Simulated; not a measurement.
Single-point calculation of Hf

The run: single-point calculation of Hf (Fm-3m, 1 atom in the cell). Method and program: DFT PBE, scalar-relativistic, plane waves, PAW, no spin polarisation.

The structure derives from an entry of the Crystallography Open Database. Figures and captions count atoms from 1; the log counts them from 0 in places.

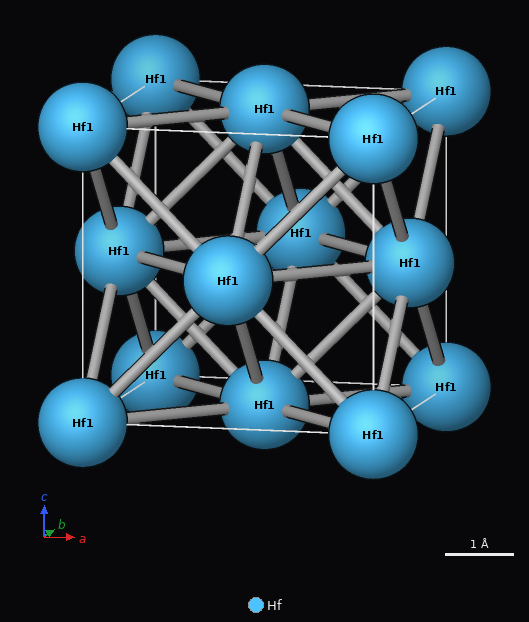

Figure 1. The structure as given in the input (ball-and-stick view of the cell 4 times as large as that of the calculation, set on its symmetry axes, seen slightly off an axis; atoms are numbered from 1 in the order of the input).

## Input file
```yaml
crystal:
  lattice:
    - [0.0, 2.22, 2.22]
    - [2.22, 0.0, 2.22]
    - [2.22, 2.22, 0.0]
  atoms:
    - { symbol: Hf, position: [0.0, 0.0, 0.0] }
basis:
  ecutwfc: 420
kpoints:
  mp_grid: { grid: [8, 8, 8] }
hamiltonian:
  xc: pbe
scf:
  occupations: { method: gaussian, width: 0.1 }
output:
  forces: true
  stress: true
  eigenvalues: true
```

Run on 2 threads of Arm Neoverse V2, 24 GiB of memory available, shared host.

Launch command:
```bash
dft run input.yaml --threads 2 --pin off --max-ram 5120MiB --backend cpu --events-out ev --progress --plain --runs-dir out
```

## Output
```
Engine: dft, aarch64-unknown-linux-gnu
Pseudopotentials: kind: paw
Pseudopotential: Hf, paw, valence charge 26, recommended cutoff 420 eV (normal), Hf.paw
Functional definition: PBE
  parameter kappa = 0.804
  parameter beta = 0.06672455060314922
  exchange = pbe_x(kappa = kappa, mu = beta*pi^2/3)
  correlation = pbe_c(beta = beta)
Crystal: 1 atoms, lattice volume = 21.882 Å³
Basis set: ecut = 420 eV, 411 PW (Γ), exchange–correlation on 48×48×48 points (8 copies of the dense FFT grid, shifted against one another)
Bands: 17, of which v1, the nominal top of the filled ones, is band 13 counted from 1 (12 counted from 0)
Symmetry: 48 space group operations
Space group: Fm-3m (ITA 225), of the structure as read, at distance tolerance 2.8e-5 Å
k-points: 29 of 512
Non-local potential: Hf, projectors of the file, l = 0: 3, l = 1: 2, l = 2: 2, l = 3: 3
PAW form: soft (Blöchl's): semilocal exchange-correlation on the pseudo side does not see the compensation charge
PAW one-centre angular grid: Hf, 590 points (default); XC on 64 Gauss nodes
Initial density: superposition of atomic densities (neutral atoms: chi_scale 0, normalization atom), corrected by the library's trained network
Initial wavefunctions: pseudopotential atomic-orbital guess
Functional: x = pbe(κ = 0.804, μ = 0.2195149727645171), c = pbe(β = 0.06672455060314922)
SCF iter   1: F=—  HF=-15721.276002 eV  |F-HF|=—  |Δ(HF+E_count)|=         —  Δρ=2.90e-3  dr2=1.52e-3  ethr=1.77e-3  ⟨swp⟩=5.0  Hψ=2082  notcnv=0
preconditioner: auto → none  [insulator: Δε(μ)=0.155 eV  Ē_g=18.568 eV  σ=0.100 eV  W_gap=0.72  n_scr=8 (ndim 8)  ℏωp=38.9 eV  f_vac=0.000  D(μ)=1.36/eV (n_scr^D=14)  ε∞_Penn≈5.4]
SCF iter   2: F=—  HF=-15721.275581 eV  |F-HF|=—  |Δ(HF+E_count)|=   4.21e-4  Δρ=1.34e-3  dr2=2.37e-4  ethr=5.84e-6  ⟨swp⟩=1.8  Hψ=795  notcnv=0
SCF iter   3: F=—  HF=-15721.275602 eV  |F-HF|=—  |Δ(HF+E_count)|=   2.04e-5  Δρ=2.02e-4  dr2=3.38e-6  ethr=9.11e-7  ⟨swp⟩=2.0  Hψ=551  notcnv=0
SCF iter   4: F=—  HF=-15721.275594 eV  |F-HF|=—  |Δ(HF+E_count)|=   7.38e-6  Δρ=6.56e-5  dr2=3.67e-7  ethr=1.30e-8  ⟨swp⟩=2.1  Hψ=876  notcnv=0
iter 5 did not close the SCF: its close was put off for the readings that it lacked (scf_convergence_deferred on its scf_iter line)
SCF iter   5: F=-15721.275594 eV  HF=-15721.275594 eV  |F-HF|=1.04e-7  |Δ(HF+E_count)|=   2.28e-7  Δρ=3.37e-5  dr2=6.08e-8  ethr=1.41e-9  ⟨swp⟩=2.0  Hψ=864  notcnv=0
SCF iter   6: F=-15721.275594 eV  HF=-15721.275594 eV  |F-HF|=1.86e-10  |Δ(HF+E_count)|=   1.11e-7  Δρ=1.89e-6  dr2=4.01e-10  ethr=2.34e-10  ⟨swp⟩=3.2  Hψ=1948  notcnv=0
SCF 1 converged in 6 iterations: F = -15721.275594 eV  dr2 = 4.01e-10
  greatest PAW one-centre occupation: 0.998 electrons in one spin orbital (limit 2), on the Hf atom at site 0 (counted from 0), in its partial waves of l = 0
```

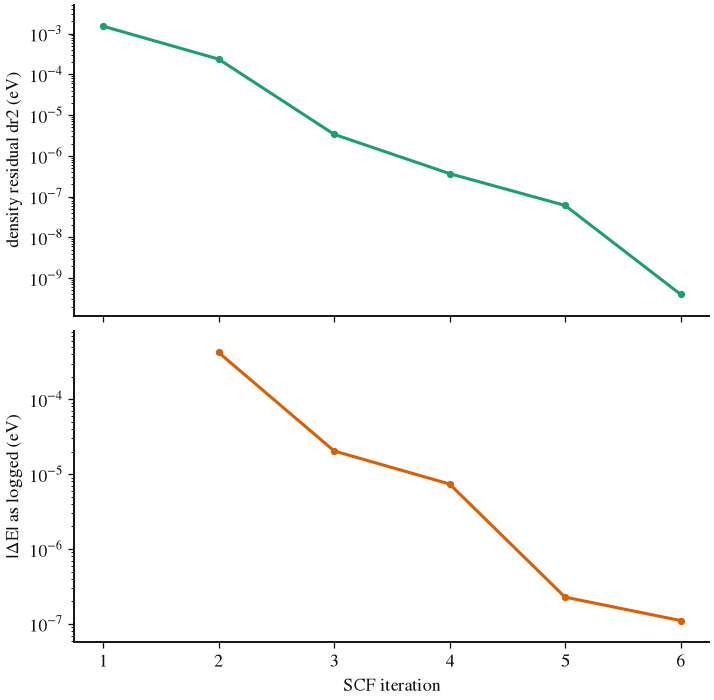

Figure 2. Convergence of the self-consistent field: density residual dr2 and size of the energy change against the SCF iteration. The residual falls at every step.

```
SCF converged after 6 iterations
Free energy (F): -15721.275594 eV
Harris-Foulkes:  -15721.275594 eV  (|F-HF|=1.86e-10)
Internal energy: -15721.268532 eV  (E = F + TS)
E sigma→0 (E₀):  -15721.272063 eV
Entropy (-TS):   -0.007063 eV (-7.063 meV/atom)
Fermi energy:    20.237629 eV
--- Per-component energies (eV) ---
  E_band       = 50.247767
  E_kinetic    = 425.213386
  E_local      = -5010.219551  (includes V_loc(G=0)·N_el)
  E_nonlocal   = -1244.285251
  E_hartree    = 2362.300269
  E_xc         = -300.427928
  E_vxc        = -266.624711  (∫ρ·V_xc dr)
  E_paw        = -6927.973039  (= ΣΔE_a)
  E_vpaw       = 1421.561685  (= ΣTr[D̂ρ^β])
  E_aug_tail   = -0.000001  (compensation charges beyond the density's cutoff)
  E_ewald      = -5025.876417
  E_smearing   = -0.007063  (= −TS)
  E_closure    = 0.000000  (closes the sum)
  Σ components = -15721.275594   (vs F -15721.275594, Δ=0.00e0)
--- Forces (eV/Å), atoms counted from 1 ---
  atom   1  Hf    -0.00000000     0.00000000    -0.00000000
  max |Σ_I F_I| component: 1.36e-31 eV/Å
--- Stress (GPa, compression-positive) ---
        3.237744       0.000000       0.000000
       -0.000000       3.237744      -0.000000
       -0.000000       0.000000       3.237744
  P = ⅓ Tr σ = 3.2377 GPa (32.377 kbar)
--- Band table (eV; the first three rows and the last of 29) ---
  k-point 0: bands = ["-41.4580", "-9.7129", "-9.7129", "-9.7129", "8.5783", "8.6038", "8.6038", "8.6038", "8.6810", "8.6810", "8.6810", "12.9357", "21.6108", "21.6108", "21.6108", "24.4855", "24.4855"]
  k-point 1: bands = ["-41.4479", "-9.8490", "-9.7301", "-9.7301", "8.5859", "8.6025", "8.6100", "8.6100", "8.6699", "8.6699", "8.6814", "13.4815", "21.1091", "21.8506", "21.8506", "24.2534", "24.2534"]
  k-point 2: bands = ["-41.4235", "-10.1659", "-9.7715", "-9.7715", "8.5878", "8.6171", "8.6220", "8.6220", "8.6479", "8.6479", "8.6825", "14.8529", "20.3298", "21.9791", "21.9791", "24.4818", "24.4818"]
  k-point 28: bands = ["-41.3661", "-10.2859", "-10.2859", "-10.0402", "8.6140", "8.6140", "8.6182", "8.6378", "8.6378", "8.6407", "8.6647", "18.3699", "19.8086", "19.8086", "22.7638", "27.3163", "29.5089"]
```

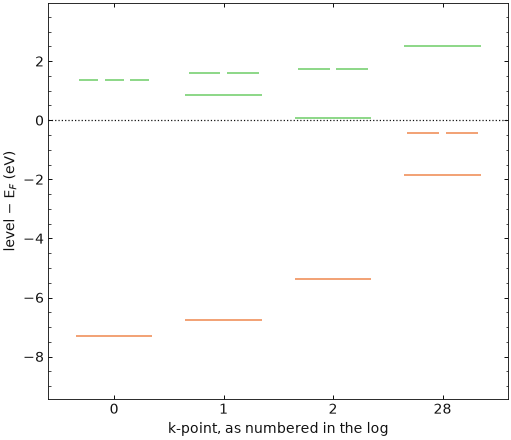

Figure 3. Kohn–Sham levels near the Fermi level (dotted) at the few k-points that the log prints; levels within 0.02 eV of each other stand side by side. The system is metallic on the full mesh.

## Key numbers

- outcome: converged
- space group (tolerance 0.01 Å): Fm-3m (225)
- electrons treated: 26
- free energy: −15721.2756 eV
- Fermi energy: 20.238 eV
- gap on the k-point mesh: none (metallic)
- pressure: 3.24 GPa
- largest force (length of the vector): under 0.001 eV/Å
- peak memory: 0.27 GiB

Spin–orbit coupling is left out, which matters for Hf.

Time and hardware: the PBE single point behind this took 0.42 s on 2 threads of Arm Neoverse V2. The machine was shared with other jobs. The program was a development build.
